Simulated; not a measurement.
System: GdBi, space group Fm-3m.

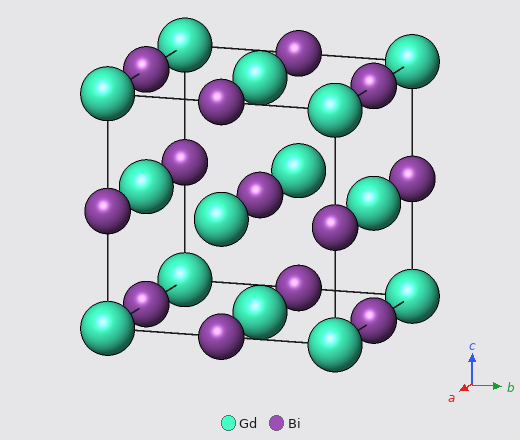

The structure (gadolinium teal, bismuth purple). Some periodic images of atoms are drawn too.

```xyz
4
Lattice="0.0000 3.1941 3.1941 6.3883 0.0000 6.3883 6.3883 3.1941 3.1941" Properties=species:S:1:pos:R:3 pbc="T T T"
Gd    0.0000    0.0000    0.0000
Gd    3.1941    0.0000    3.1941
Bi    3.1941    3.1941    3.1941
Bi    6.3883    3.1941    6.3883
```

Level of theory: PBE with U = 6 eV on Gd f; plane-wave spin-polarised DFT, collinear, PAW, self-consistent single point; PAW set soft_1. Settings: cutoff 420 eV, 8×4×8 k-mesh, Fermi-Dirac occupations, smearing width 0.05 eV, search for lower states off, initial order antiferro q=(0,1/2,1/2) +-, supercell matrix ([1, 0, 0], [0, 2, 0], [0, 1, 1]), start orbitals atoms, PAW set soft 1, starting moments 7 -7 0 0 μB. Functional: PBE with U = 6 eV on Gd f. The cell is a computed entry of a database, at its computed volume; whether it is the phase that this substance takes at low temperature was not checked, so the results belong to this structure alone. The program's own search for lower states was off in the run that this rests on. The 4f shell is half filled, so it carries no orbital moment to first order.

**Question.** Predict the site moment.

By Hund's rule a half-filled 4f shell holds seven parallel spins, so Gd carries about 7 μB. Opposed moments of equal size cancel, so the cell has no net moment. Symmetry leaves 2 kinds of site among the 4 atoms, and equivalent atoms carry values of equal size. Of the site moment by atom, the largest in size is 7.10 μB, on Gd1.

Site moment by atom:

```tsv
atom	site moment (μB)
Gd1	7.10
Gd2	-7.10
Bi3	0.03
Bi4	-0.03
```

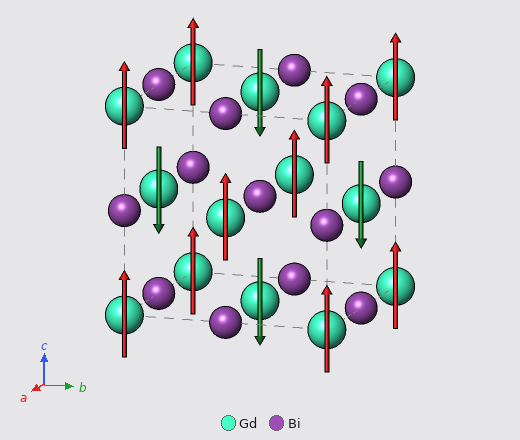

Site moment as arrows, the longest 7.10 μB. Up and down stand for the sign. Arrows give size and sign along the axis of quantisation, drawn up and down the page. The two directions have two colours.

The run (SCF, PBE+U, spin-polarised, GdBi, 4 atoms, k-mesh 8×4×8, cutoff 420 eV) took 5.4 s on 4 threads of Arm Neoverse V2, shared host.

[Logs and program files are shortened in this print: banners, set-up blocks, solver, clock and traceback lines can be left out without a mark of their own.]

[Logs are printed without paths, hosts, clocks, repeated set-up lines and the standing remarks that a program may print on its own settings, such as how far it seeks lower states.]

[Hosts, paths, dates, database ids (printed as entryN), source tags and the programs' standing remarks are cut or masked in the printed files.]

[Where a cell is said to come from a database of computed structures, the database is the Materials Project.]
